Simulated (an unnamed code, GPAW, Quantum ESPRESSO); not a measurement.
# Bands by layer and vacuum level of monolayer H-WS2, part 6 of 7

Aim: the bands that angle-resolved photoemission would see on monolayer H-WS2, and the vacuum level. Spin–orbit coupling is left out of the bands unless a step names it.

What experiments report for this system:
- Band energy, valence band maximum at K against Fermi level: -1.7 eV (nano-ARPES; single layer reference; relative to Fermi level, so depends on doping and substrate; literature references cited alongside). “Unidirectional Rashba Spin Splitting in Single Layer WS2(1-x)Se2x alloy”, 2022, arxiv:2212.03248.
- Band energy, top valence band at Gamma, binding energy below Fermi level: 1.91 eV (nanoARPES, EDC fit; single-layer region of CVD island on bilayer graphene/SiC; 300 K; Additional peak between bilayer WS2 bands, attributed to a single-layer region; energy relative to Fermi level depends on substrate and doping). “Nanoscale patterning of quasiparticle band alignment”, 2019, arxiv:1903.05345.
- Band energy, valence band maximum at K above the local valence band maximum at Gamma: 0.2 eV (k-resolved PEEM (microARPES), EDC fits; transferred single layer; same offset found on SiO2, TiO2 and hBN; one value quoted for all three substrates (hBN, SiO2, TiO2); bands strongly broadened on the oxides). “Imaging microscopic electronic contrasts at the interface of single-layer WS2 with oxide and boron nitride substrates”, 2019, arxiv:1903.10400.

unnamed code, Quantum ESPRESSO 7.5 and GPAW 26.7.0; DFT, LDA, plane-wave PAW, default files, scalar-relativistic (the session's first sound run).

So far, gap on the k-mesh (eV): step 2 (the crystal that the slab is cut from, LDA) 1.27; step 3 (relaxing the atoms, LDA) 1.99; step 5 (Quantum ESPRESSO: self-consistent run) 1.99.

### Step 8. Quantum ESPRESSO: bands

Level of this step: DFT, LDA, plane waves, ultrasoft GBRV pseudopotentials, scalar-relativistic (Quantum ESPRESSO).

The bands are solved at chosen points on the fixed potential, and their plane-wave coefficients give each state's share by layer.

Contents of bands.in:

```
&control
  calculation = 'bands'
  prefix = 'pes'
  outdir = './tmp'
  pseudo_dir = './pp'
  verbosity = 'high'
/
&system
  ibrav = 0
  nat = 3
  ntyp = 2
  ecutwfc = 40.0
  ecutrho = 200.0
  occupations = 'smearing'
  nbnd = 21
  smearing = 'fd'
  degauss = 0.00147
/
&electrons
  conv_thr = 1.8e-08
  mixing_beta = 0.3
  electron_maxstep = 120
  mixing_mode = 'local-TF'
  diago_full_acc = .true.
/
ATOMIC_SPECIES
S 32.0600 s_lda_v1.4.uspp.F.UPF
W 183.8400 w_lda_v1.2.uspp.F.UPF
CELL_PARAMETERS angstrom
 3.098393414 0.000000000 -0.000000000
 -1.549196707 2.683287408 -0.000000000
 -0.000000000 -0.000000000 18.127251887
ATOMIC_POSITIONS crystal
S 0.666666667 0.333333333 0.586449276
W 0.333333333 0.666666667 0.500067896
S 0.666666667 0.333333333 0.413684472
K_POINTS crystal
48
 0.33333333 0.33333333 0.00000000 1
 0.31666667 0.31666667 0.00000000 1
 0.30000000 0.30000000 0.00000000 1
 0.28333333 0.28333333 0.00000000 1
 0.26666667 0.26666667 0.00000000 1
 0.25000000 0.25000000 0.00000000 1
 ! [... 40 more points ...]
 0.36666667 0.26666667 0.00000000 1
 0.35000000 0.30000000 0.00000000 1
```

The run is started by

```bash
OMP_NUM_THREADS=1 mpirun -n 4 pw.x -nk 4 -in bands.in > bands.out
```

Log:

```text
[banner, memory and clock lines left out]
Program PWSCF v.7.5 starts

          URL

     Atomic positions and unit cell read from directory:
     ./tmp/pes.save/

     Message from routine setup:
     using ibrav=0 with symmetry is DISCOURAGED, use correct ibrav instead

     G-vector sticks info

     bravais-lattice index     =            0
     lattice parameter (alat)  =       5.8551  a.u.
     unit-cell volume          =    1017.0266 (a.u.)^3
     number of atoms/cell      =            3
     number of atomic types    =            2
     number of electrons       =        26.00
     number of Kohn-Sham states=           21
     kinetic-energy cutoff     =      40.0000  Ry
     charge density cutoff     =     200.0000  Ry
     Exchange-correlation= SLA  PZ   NOGX NOGC
                           (   1   1   0   0   0   0   0)

     celldm(1)=   5.855115  celldm(2)=   0.000000  celldm(3)=   0.000000
     celldm(4)=   0.000000  celldm(5)=   0.000000  celldm(6)=   0.000000

     crystal axes: (cart. coord. in units of alat)
               a(1) = (   1.000000   0.000000  -0.000000 )
               a(2) = (  -0.500000   0.866025  -0.000000 )
               a(3) = (  -0.000000  -0.000000   5.850533 )

     reciprocal axes: (cart. coord. in units 2 pi/alat)
               b(1) = (  1.000000  0.577350  0.000000 )
               b(2) = (  0.000000  1.154701  0.000000 )
               b(3) = (  0.000000  0.000000  0.170925 )

     PseudoPot. # 1 for S  read from file:
     ./pp/s_lda_v1.4.uspp.F.UPF
     Pseudo is Ultrasoft + core correction, Zval =  6.0
     Generated by new atomic code, or converted to UPF format
     Using radial grid of  907 points,  6 beta functions with:
                l(1) =   0
                l(2) =   0
                l(3) =   1
                l(4) =   1
                l(5) =   2
                l(6) =   2
     Q(r) pseudized with  8 coefficients,  rinner =    1.300   1.300   1.300
                                                       1.300   1.300

     PseudoPot. # 2 for W  read from file:
     ./pp/w_lda_v1.2.uspp.F.UPF
     Pseudo is Ultrasoft + core correction, Zval = 14.0
     Generated by new atomic code, or converted to UPF format
     Using radial grid of  923 points,  8 beta functions with:
                l(1) =   0
                l(2) =   0
                l(3) =   0
                l(4) =   1
                l(5) =   1
                l(6) =   2
                l(7) =   2
                l(8) =   3
     Q(r) pseudized with  6 coefficients,  rinner =    1.350   1.350   1.350
                                                       1.350   1.350   1.350
                                                       1.350

     atomic species   valence    mass     pseudopotential
     S                 6.00    32.06000     S ( 1.00)
     W                14.00   183.84000     W ( 1.00)

      6 Sym. Ops. (no inversion) found

                                    s                        frac. trans.

      isym =  1     identity

 cryst.   s( 1) = (     1          0          0      )
                  (     0          1          0      )
                  (     0          0          1      )

 cart.    s( 1) = (  1.0000000 -0.0000000  0.0000000 )
                  (  0.0000000  1.0000000  0.0000000 )
                  (  0.0000000  0.0000000  1.0000000 )

      isym =  2     120 deg rotation - cryst. axis [0,0,1]

 cryst.   s( 2) = (     0          1          0      )
                  (    -1         -1          0      )
                  (     0          0          1      )

 cart.    s( 2) = ( -0.5000000 -0.8660254  0.0000000 )
                  (  0.8660254 -0.5000000  0.0000000 )
                  (  0.0000000  0.0000000  1.0000000 )

      isym =  3     120 deg rotation - cryst. axis [0,0,-1]

 cryst.   s( 3) = (    -1         -1          0      )
                  (     1          0          0      )
                  (     0          0          1      )

 cart.    s( 3) = ( -0.5000000  0.8660254  0.0000000 )
                  ( -0.8660254 -0.5000000  0.0000000 )
                  (  0.0000000  0.0000000  1.0000000 )

      isym =  4     inv. 180 deg rotation - cart. axis [1,0,0]

 cryst.   s( 4) = (    -1          0          0      )
                  (     1          1          0      )
                  (     0          0          1      )

 cart.    s( 4) = ( -1.0000000 -0.0000000  0.0000000 )
                  (  0.0000000  1.0000000  0.0000000 )
                  (  0.0000000  0.0000000  1.0000000 )

      isym =  5     inv. 180 deg rotation - cryst. axis [0,1,0]

 cryst.   s( 5) = (     1          1          0      )
                  (     0         -1          0      )
                  (     0          0          1      )

 cart.    s( 5) = (  0.5000000  0.8660254  0.0000000 )
                  (  0.8660254 -0.5000000  0.0000000 )
                  (  0.0000000  0.0000000  1.0000000 )

      isym =  6     inv. 180 deg rotation - cryst. axis [1,1,0]

 cryst.   s( 6) = (     0         -1          0      )
                  (    -1          0          0      )
                  (     0          0          1      )

 cart.    s( 6) = (  0.5000000 -0.8660254  0.0000000 )
                  ( -0.8660254 -0.5000000  0.0000000 )
                  (  0.0000000  0.0000000  1.0000000 )

   Cartesian axes

     site n.     atom                  positions (alat units)
         1        S      tau(   1) = (   0.5000000   0.2886751   3.4310406  )
         2        W      tau(   2) = (  -0.0000000   0.5773503   2.9256636  )
         3        S      tau(   3) = (   0.5000000   0.2886751   2.4202745  )

   Crystallographic axes

     site n.     atom                  positions (cryst. coord.)
         1        S      tau(   1) = (  0.6666667  0.3333333  0.5864493  )
         2        W      tau(   2) = (  0.3333333  0.6666667  0.5000679  )
         3        S      tau(   3) = (  0.6666667  0.3333333  0.4136845  )

     number of k points=    48  Fermi-Dirac smearing, width (Ry)=  0.0015
                       cart. coord. in units 2pi/alat
        k(    1) = (   0.3333333   0.5773503   0.0000000), wk =   0.0416667
        k(    2) = (   0.3166667   0.5484828   0.0000000), wk =   0.0416667
        k(    3) = (   0.3000000   0.5196152   0.0000000), wk =   0.0416667
        k(    4) = (   0.2833333   0.4907477   0.0000000), wk =   0.0416667
        k(    5) = (   0.2666667   0.4618802   0.0000000), wk =   0.0416667
        k(    6) = (   0.2500000   0.4330127   0.0000000), wk =   0.0416667
        k(    7) = (   0.2333333   0.4041452   0.0000000), wk =   0.0416667
        k(    8) = (   0.2166667   0.3752777   0.0000000), wk =   0.0416667
        k(    9) = (   0.2000000   0.3464102   0.0000000), wk =   0.0416667
        k(   10) = (   0.1833333   0.3175426   0.0000000), wk =   0.0416667
        k(   11) = (   0.1666667   0.2886751   0.0000000), wk =   0.0416667
        k(   12) = (   0.1500000   0.2598076   0.0000000), wk =   0.0416667
        k(   13) = (   0.1333333   0.2309401   0.0000000), wk =   0.0416667
        k(   14) = (   0.1166667   0.2020726   0.0000000), wk =   0.0416667
        k(   15) = (   0.1000000   0.1732051   0.0000000), wk =   0.0416667
        k(   16) = (   0.0833333   0.1443376   0.0000000), wk =   0.0416667
[...]
cryst. coord.
[...]
k(   41) = (   0.4666667   0.0666667   0.0000000), wk =   0.0416667
        k(   42) = (   0.4500000   0.1000000   0.0000000), wk =   0.0416667
        k(   43) = (   0.4333333   0.1333333   0.0000000), wk =   0.0416667
        k(   44) = (   0.4166667   0.1666667   0.0000000), wk =   0.0416667
        k(   45) = (   0.4000000   0.2000000   0.0000000), wk =   0.0416667
        k(   46) = (   0.3833333   0.2333333   0.0000000), wk =   0.0416667
        k(   47) = (   0.3666667   0.2666667   0.0000000), wk =   0.0416667
        k(   48) = (   0.3500000   0.3000000   0.0000000), wk =   0.0416667

     Dense  grid:    48581 G-vectors     FFT dimensions: (  27,  27, 160)

     Smooth grid:    34751 G-vectors     FFT dimensions: (  24,  24, 144)

     The potential is recalculated from file :
     ./tmp/pes.save/charge-density

     negative rho (up, down):  6.617E-02 0.000E+00
     Starting wfcs are   21 randomized atomic wfcs

     Band Structure Calculation
     Davidson diagonalization with overlap

     Computing kpt #:     1  of    12 on this pool

     Computing kpt #:     2  of    12 on this pool

     Computing kpt #:     3  of    12 on this pool

     Computing kpt #:     4  of    12 on this pool

     Computing kpt #:     5  of    12 on this pool

     Computing kpt #:     6  of    12 on this pool

     Computing kpt #:     7  of    12 on this pool

     Computing kpt #:     8  of    12 on this pool

     Computing kpt #:     9  of    12 on this pool

     Computing kpt #:    10  of    12 on this pool

     Computing kpt #:    11  of    12 on this pool

     Computing kpt #:    12  of    12 on this pool

     ethr =  6.92E-11,  avg # of iterations = 62.5

     End of band structure calculation

          k = 0.3333 0.5774 0.0000 (  4356 PWs)   bands (ev):

   -73.8224 -38.2459 -38.2024 -38.0720 -12.2463 -12.2328  -6.1168  -5.6038
    -4.7033  -3.8980  -3.3825  -2.4595  -0.0062   2.1033   3.2327   4.2880
     6.0399   6.6074   7.2741   9.2410  10.7243

          k = 0.3167 0.5485 0.0000 (  4346 PWs)   bands (ev):

   -73.8225 -38.2538 -38.1919 -38.0723 -12.2531 -12.2475  -6.0947  -5.6625
    -4.6298  -3.8846  -3.4053  -2.4318  -0.0487   2.1577   3.2501   4.2496
     5.9985   6.5765   7.3611   9.2222  10.5663

          k = 0.3000 0.5196 0.0000 (  4360 PWs)   bands (ev):

   -73.8229 -38.2665 -38.1717 -38.0736 -12.2951 -12.2740  -6.0266  -5.7794
    -4.4638  -3.8494  -3.4682  -2.3512  -0.1648   2.2965   3.2934   4.1342
     5.8915   6.5711   7.5406   9.1440  10.1871

          k = 0.2833 0.4907 0.0000 (  4364 PWs)   bands (ev):

   -73.8235 -38.2756 -38.1492 -38.0757 -12.3784 -12.3090  -5.9115  -5.8851
    -4.2898  -3.7802  -3.5535  -2.2322  -0.3210   2.4551   3.3485   3.9690
     5.7475   6.6419   7.7530   8.9949   9.7518

          k = 0.2667 0.4619 0.0000 (  4366 PWs)   bands (ev):

   -73.8244 -38.2793 -38.1259 -38.0788 -12.4979 -12.3573  -5.9499  -5.7503
    -4.1816  -3.6423  -3.6415  -2.0910  -0.4822   2.5532   3.3994   3.8037
     5.5929   6.7815   7.9786   8.7875   9.3483

          k = 0.2500 0.4330 0.0000 (  4370 PWs)   bands (ev):

   -73.8255 -38.2770 -38.1028 -38.0828 -12.6510 -12.4170  -5.9645  -5.5461
    -4.1664  -3.7199  -3.4277  -1.9404  -0.6237   2.5338   3.4299   3.6752
     5.4473   6.9753   8.1610   8.5396   9.0509

          k = 0.2333 0.4041 0.0000 (  4348 PWs)   bands (ev):

   -73.8270 -38.2678 -38.0876 -38.0799 -12.8327 -12.4861  -5.9295  -5.3035
    -4.2209  -3.7758  -3.1748  -1.7902  -0.7334   2.4105   3.4274   3.5683
     5.3212   7.2097   8.1302   8.2640   8.9364

          k = 0.2167 0.3753 0.0000 (  4360 PWs)   bands (ev):

   -73.8287 -38.2527 -38.0934 -38.0581 -13.0364 -12.5621  -5.8519  -5.0291
    -4.3232  -3.8021  -2.9106  -1.6478  -0.8115   2.2470   3.3871   3.4442
     5.2122   7.4496   7.9079   7.9705   8.7268

          k = 0.2000 0.3464 0.0000 (  4354 PWs)   bands (ev):

[...]
5.1074   7.4575   7.6694   7.8639   8.4099

          k = 0.1833 0.3175 0.0000 (  4356 PWs)   bands (ev):

[...]
4.9893   7.1767   7.3698   8.0555   8.1213

          k = 0.1667 0.2887 0.0000 (  4342 PWs)   bands (ev):

[...]
4.8447   6.8725   7.0786   7.7824   8.3101

          k = 0.1500 0.2598 0.0000 (  4340 PWs)   bands (ev):

[...]
4.6686   6.5814   6.8010   7.5016   8.4685

          k = 0.1333 0.2309 0.0000 (  4324 PWs)   bands (ev):

[...]
4.4639   6.3117   6.5411   7.2421   8.4900

          k = 0.1167 0.2021 0.0000 (  4308 PWs)   bands (ev):

[...]
4.2387   6.0673   6.3032   7.0040   8.2924

          k = 0.1000 0.1732 0.0000 (  4296 PWs)   bands (ev):

[...]
4.0043   5.8497   6.0909   6.7851   7.8743

          k = 0.0833 0.1443 0.0000 (  4298 PWs)   bands (ev):

[...]
3.7735   5.6594   5.9072   6.5796   7.4105

[...]
k = 0.4667 0.3464 0.0000 (  4364 PWs)   bands (ev):

[...]
4.6829   5.3591   7.9782   8.1775   9.2426

          k = 0.4500 0.3753 0.0000 (  4368 PWs)   bands (ev):

[...]
4.4793   5.4610   8.3989   8.4261   9.2577

          k = 0.4333 0.4041 0.0000 (  4362 PWs)   bands (ev):

[...]
4.7405   5.5993   8.7118   8.8794   9.2760

          k = 0.4167 0.4330 0.0000 (  4372 PWs)   bands (ev):

[...]
5.0368   5.7691   8.7915   9.2376   9.3637

          k = 0.4000 0.4619 0.0000 (  4358 PWs)   bands (ev):

   -73.8236 -38.3072 -38.1136 -38.0762 -12.3847 -12.3253  -6.1984  -5.8515
    -4.4255  -3.5432  -3.1882  -2.2638  -0.3454   2.6622   3.6165   3.9778
     5.3413   5.9625   8.4655   9.2520   9.6423

          k = 0.3833 0.4907 0.0000 (  4374 PWs)   bands (ev):

   -73.8232 -38.2905 -38.1412 -38.0748 -12.3282 -12.2951  -6.0125  -5.9542
    -4.4308  -3.5326  -3.5010  -2.3181  -0.2443   2.4751   3.4417   4.0812
     5.6228   6.1688   8.0613   9.2415   9.9885

          k = 0.3667 0.5196 0.0000 (  4354 PWs)   bands (ev):

   -73.8228 -38.2723 -38.1678 -38.0732 -12.2796 -12.2697  -6.0393  -5.8260
    -4.5042  -3.7695  -3.4488  -2.3810  -0.1360   2.2945   3.3214   4.1795
     5.8494   6.3722   7.6823   9.2326  10.3201

          k = 0.3500 0.5485 0.0000 (  4356 PWs)   bands (ev):

   -73.8225 -38.2551 -38.1910 -38.0724 -12.2526 -12.2455  -6.0963  -5.6697
    -4.6331  -3.8751  -3.4024  -2.4360  -0.0444   2.1566   3.2535   4.2564
     5.9927   6.5405   7.3890   9.2347  10.5965

     XML data file, pseudopotentials, collected wavefunctions

```

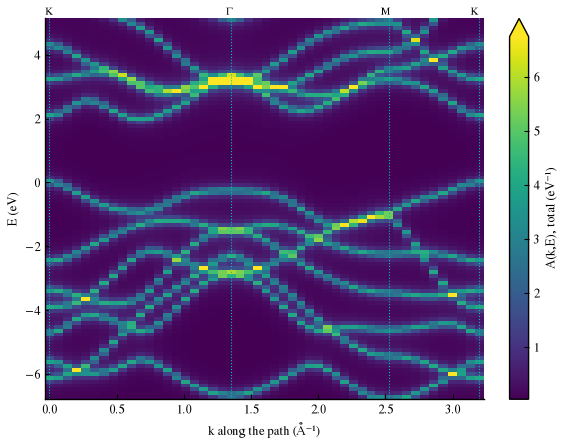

A(k,E), total over k along the path and E. Zero: valence-band maximum.

Peaks of A(k,E) at the labelled points: for each region the eleven nearest the zero at most, each over 6 % of that point's highest, and the highest may be left out; weight and spread sum the levels within three half widths or 0.3 eV, so near peaks share levels. Peaks of the spectral function, the first 40 of 81 rows:

```tsv
point	weight on	E (eV)	A (1/eV)	weight near the peak	rms spread of levels (eV)
K	total	-6.11	4.093	1	0
K	total	-5.61	4.068	1	0
K	total	-4.69	4.025	1	0
K	total	-3.89	4.13	1	0
K	total	-3.37	4.076	1	0
K	total	-2.45	4.014	1	0
K	total	-0.01	3.968	1	0
K	total	2.11	4.01	1	0
K	total	3.23	4.009	1	0
K	total	4.29	4.022	1	0
K	top	-6.11	0.963	0.234	0
K	top	-5.61	1.187	0.293	0
K	top	-4.69	1.078	0.267	0
K	top	-3.89	1.108	0.265	0
K	top	-3.37	1.549	0.384	0
K	top	-2.45	1.216	0.303	0
K	top	-0.01	0.46	0.115	0
K	top	2.11	0.156	0.037	0
K	top	3.23	1.091	0.274	0
K	top	4.29	0.581	0.144	0
K	middle	-6.11	0.519	0.127	0
K	middle	-5.61	0.345	0.082	0
K	middle	-4.69	0.723	0.18	0
K	middle	-3.89	1.208	0.301	0
K	middle	-3.39	0.18	0.036	0
K	middle	-2.45	0.505	0.125	0
K	middle	-0.01	2.399	0.606	0
K	middle	2.11	2.245	0.562	0
K	middle	3.23	0.955	0.235	0
K	middle	4.29	2.125	0.531	0
Γ	total	-6.67	3.987	1	0
Γ	total	-2.85	8.05	2	0
Γ	total	-2.31	4.239	1	0
Γ	total	-1.51	8.003	2	0
Γ	total	-0.27	4.028	1	0
Γ	total	3.13	9.367	4	0.088
Γ	total	3.29	9.383	4	0.088
Γ	total	5.13	4.296	1	0
Γ	top	-6.67	0.886	0.222	0
Γ	top	-2.85	0.91	0.221	0
```

Levels are drawn here with a half width of 0.08 eV, so heights of A(k,E) don't compare between steps with other widths.

(Continued in part 7 of 7.)

[Logs are printed without paths, hosts, clocks, repeated set-up lines and the standing remarks that a program may print on its own settings, such as how far it seeks lower states.]

[Hosts, paths, dates, database ids (printed as entryN), source tags and the programs' standing remarks are cut or masked in the printed files.]

[Maps of the electrostatic potential energy from the unnamed code leave out the sawtooth potential of an applied field or a dipole correction, so their vacuum need not be flat; work functions include it.]
